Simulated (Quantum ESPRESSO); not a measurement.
# Infrared spectrum of KBr from first principles

KBr (space group Fm3̄m, No. 225), with a = 6.370 Å. The modes were computed with LDA in Quantum ESPRESSO (a plane-wave cutoff of 980 eV and 6 × 6 × 6 k-points), at the computed lattice constants. Each line is drawn with a width of 4 cm⁻¹, chosen for the plot; the lines are those of transverse modes, and the longitudinal ones of polar modes lie higher.

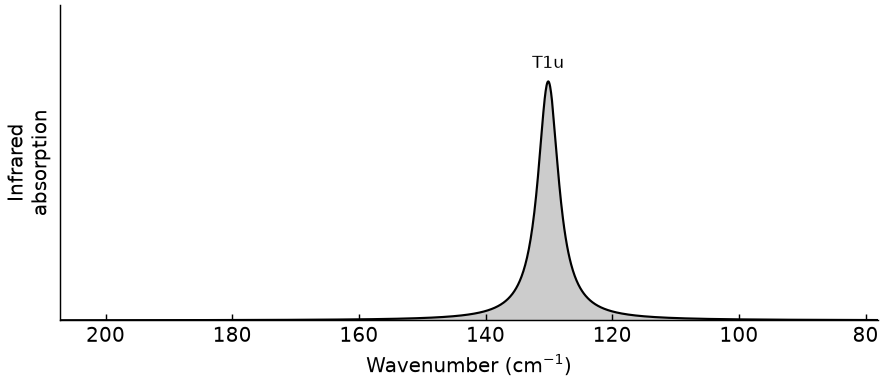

With two atoms in the primitive cell there are 3 optical modes. The two transverse ones lie at 130.1 cm⁻¹; the longitudinal one is lifted by its electric field.

Wall times in the study that this comes from, which may hold more runs than are used here (LDA, KBr, 2 atoms, k-mesh 6×6×6, cutoff 72 Ry), on shared hosts:

| program | run | hardware | wall time |
| --- | --- | --- | --- |
| Quantum ESPRESSO's pw.x | SCF | 4 MPI ranks of Intel Xeon at 2.70GHz | 8.9 s |
| Quantum ESPRESSO's ph.x | phonons by linear response | 4 MPI ranks of Intel Xeon at 2.70GHz | 2.2 min |
| Quantum ESPRESSO's dynmat.x | zone-centre modes, IR and Raman | 1 thread of Intel Xeon at 2.70GHz | 0.73 s |

Each time is that of one step. Some steps read the files of earlier runs, which need not all be listed here.

[This study's Quantum ESPRESSO runs used version 7.5.]
